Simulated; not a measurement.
# Effective band structure of SrAlSi with a Si vacancy, part 3 of 3

How much of the parent's band structure survives the defect in SrAlSi with a Si vacancy?

DFT, PBEsol, plane-wave PAW, default files, scalar-relativistic.

So far. Step 2 (The host crystal): The run ends at a pressure of -1.34 GPa.

## Step 4: Effective bands (continued)

The intensity has structure finer than the step of the table below, so its rows give means over 1 eV, whole bins alone (the curve runs from -19.2 to 1.43 eV). Peaks (eV: height): Si K-beta -1.7: 99.9; Si K-beta, E along x -5.3: 52.1, -2.3: 67.7; Si K-beta, E along y -5.3: 51.4, -2.2: 71.4; Si K-beta, E along z -1.6: 176; Si L2,3 -7.8: 99.3.

Shapes are the site's partial DOS without matrix elements, which overweights lines from ligand s bands. Table of intensity by emission energy less the core level's binding energy, zero at the Fermi level; means over each step; 7 of 10 lines; values in % of the unpolarised maximum:

```
emission energy less the core level's binding energy (eV)  Si K-beta  Si K-beta, E along x  Si K-beta, E along y  Si K-beta, E along z  Si L2,3  Al K-beta  Al K-beta, E along x
                                                      -18       1.12                 0.914                 0.922                  1.53    0.182       3.34                  2.83
                                                      -17       2.12                  1.74                  1.74                  2.87    0.507       6.61                  5.61
                                                      -16      0.350                 0.318                 0.317                 0.415  0.00652      0.762                 0.691
                                                      -15      0.227                 0.224                 0.225                 0.231  0.00715      0.388                 0.389
                                                      -14      0.233                 0.240                 0.241                 0.217  0.00953      0.367                 0.395
                                                      -13      0.271                 0.287                 0.288                 0.237   0.0138      0.427                 0.484
                                                      -12      0.337                 0.367                 0.367                 0.275   0.0223      0.564                 0.672
                                                      -11      0.449                 0.507                 0.508                 0.332   0.0439      0.866                  1.10
                                                      -10      0.724                 0.876                 0.877                 0.418    0.811       1.97                  2.70
                                                       -9       2.23                  3.06                  3.06                 0.563     33.7       11.5                  17.0
                                                       -8       4.06                  5.69                  5.74                 0.755     82.4       35.0                  52.1
                                                       -7       3.21                  4.28                  4.28                  1.07     12.7       12.4                  17.8
                                                       -6       15.3                  22.1                  22.0                  1.77     1.09       6.69                  9.06
                                                       -5       32.2                  46.4                  46.5                  3.63     7.57       16.6                  22.7
                                                       -4       29.4                  37.3                  36.3                  14.6     7.35       28.4                  32.5
                                                       -3       54.2                  56.3                  55.4                  50.8     5.85       66.2                  68.7
                                                       -2       88.7                  65.8                  67.2                   133     3.43       94.0                  85.0
                                                       -1       54.4                  31.2                  31.8                   100     1.80       85.5                  47.0
                                                        0       18.3                  12.6                  13.9                  27.5     2.93       56.1                  24.5
```

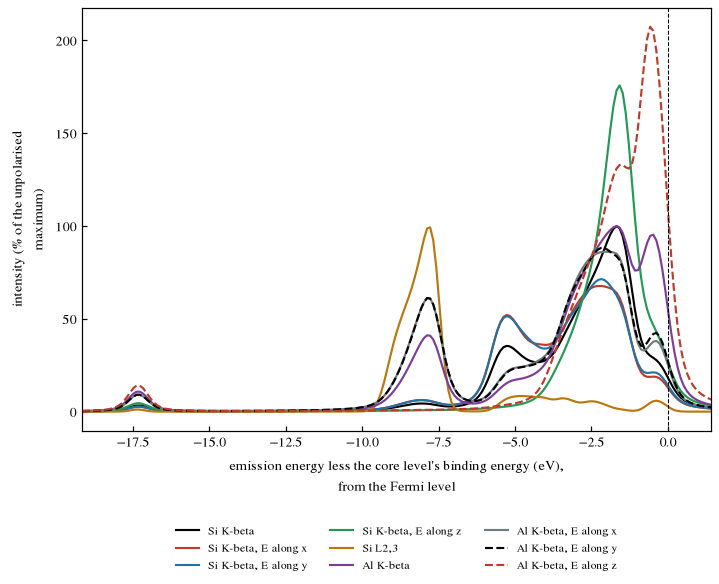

Intensity against emission energy less the core level's binding energy.

Recipe: projected DOS times atomic cross section and asymmetry factor (linear light, 54.7° from the polarisation), occupied states only, Fermi edge at 20 K, a Lorentzian width of 0.05 eV growing by 0 eV per eV of binding energy, and a resolution of 0.35 eV. Curves are cut 10 eV under the photon energy, above any shell that the free atom's threshold puts out of reach, or at the lower edge of the window: 11.2 eV at 21.2 eV, 19.2 eV at 150 eV, 19.2 eV at 1486.7 eV and 19.2 eV at 5950 eV. A star in tables and legends marks shells that hold the states left over by the projection (2.1 % of the filled ones), a stand-in for orbitals that the files don't project on. Matrix elements of the solid and inelastic losses aren't modelled, nor non-dipole terms, which matter above 3 keV.

How the area divides among the shells (%):

```
 shell  21.2 eV  150 eV  1486.7 eV  5950 eV
 Al 3s      9.8     6.1        3.3      3.0
 Al 3p      9.8     9.0        0.8      0.2
 Si 3s      8.4     9.1        5.1      5.1
 Si 3p     25.7    20.4        2.3      0.6
 Sr 4p      0.0    53.2       87.3     89.7
Sr 4d*     45.1     1.7        0.6      0.2
```

States with weight above 0.08 nearest the zero at Γ of the zone, within the window kept, -9.0 to 3.5 eV (levels that the program groups as degenerate share a row):

```
E (eV)  weight, total
 -1.66           0.34
 -1.49           0.75
 -1.43           0.45
 -0.46           0.09
 -0.42           0.29
 -0.15           0.73
 -0.08           0.53
  0.08           0.46
  1.34           0.72
  2.07           0.11
```

States with weight above 0.08 nearest the zero at K of the zone, within the window kept, -9.0 to 3.5 eV (levels that the program groups as degenerate share a row):

```
E (eV)  weight, total
 -1.03           0.49
 -0.80           0.14
  0.04           0.21
  0.15           0.91
  1.79           0.13
  2.19           0.42
  2.53           0.30
  2.70           0.78
  2.90           0.10
  3.15           0.09
```

States with weight above 0.08 nearest the zero at A of the zone, within the window kept, -9.0 to 3.5 eV (levels that the program groups as degenerate share a row):

```
E (eV)  weight, total
 -1.88           0.09
 -1.61           0.24
 -1.48           0.31
 -0.06           0.58
  0.13           0.48
  1.05           0.16
  1.30           0.19
  1.56           0.88
  1.56           0.89
  1.85           0.48
```

The largest force component on a free atom is 0.027 eV/Å, so the atoms are at rest for these settings too. At the Fermi level the DOS is 11.21 states/eV a cell.

## Step 5: Results

| Quantity | Value |
| --- | --- |
| least gap of the main run, on its meshes and path | under 0.05 eV or none |
| weight of the stored levels near the edges (6 eV each way at most) held by levels of under half a state | 62 %, in 29.3 levels a point |
| strongest listed peak within 13 eV of the zero, at 1486.7 eV | 7.8 eV binding, mostly Si 3s |
| strongest listed peak within 13 eV of the zero, at 21.2 eV | 0.3 eV binding, mostly Sr 4d* |

**Reading.** In SrAlSi with a Si vacancy, 12 % of the unfolded weight of the stored levels near the edges (6 eV each way at most) lies in levels of weight 0.8 or more, which follow one band of the small cell, and 62 % in levels under 0.5 (counting the strongest levels, 40 or so a point); close or degenerate levels can share a band's weight without a visible splitting, and the cell has no clear gap on its mesh. At 21.2 eV the valence spectrum has its highest listed peaks within 10.8 eV at 0.3 eV (Sr 4d*), 1.5 eV (mixed, Sr 4d* leading) and 5.4 eV (mixed, Si 3p leading). At 1486.7 eV the valence spectrum has its highest listed peaks within 13 eV at 0.3 eV (mixed, Al 3s leading), 1.5 eV (Si 3p), 2.5 eV (mixed, Si 3p leading), 5.4 eV (Al 3s) and 7.8 eV (Si 3s), and the deeper Sr 4p line at 17.3 eV is higher still (without the spin–orbit splitting that a measurement shows). The shell named is the one with most of the intensity, cross sections included, not always the one with most states there. The structure comes from a computed Materials Project entry, not from a measurement. Point labels of the unfolded spectra are those of the small cell's ideal zone; band tables of other cells use their own zones, and a strained cell shifts the points a little. One cell of 23 atoms and one direction of each star were sampled; over many such cells the split levels would merge into broadened bands.

Wall times of the underlying runs (PBEsol, cutoff 420 eV), all on 2 threads of Arm Neoverse V2, shared host:

| run | formula | atoms | k-mesh | wall time |
| --- | --- | --- | --- | --- |
| SCF | SrAlSi | 3 | 6×6×6 | 1.5 s |
| relaxation of atoms | Sr8Al8Si7 | 23 | 4×4×4 | 2.3 min |
| SCF, states at listed k-points and DOS | Sr8Al8Si7 | 23 | 4×4×4 | 4.8 min |

[Logs are printed without paths, hosts, clocks, repeated set-up lines and the standing remarks that a program may print on its own settings, such as how far it seeks lower states.]

[Hosts, paths, dates, database ids (printed as entryN), source tags and the programs' standing remarks are cut or masked in the printed files.]

[Maps of the electrostatic potential energy from the program leave out the sawtooth potential of an applied field or a dipole correction, so their vacuum need not be flat; work functions include it.]
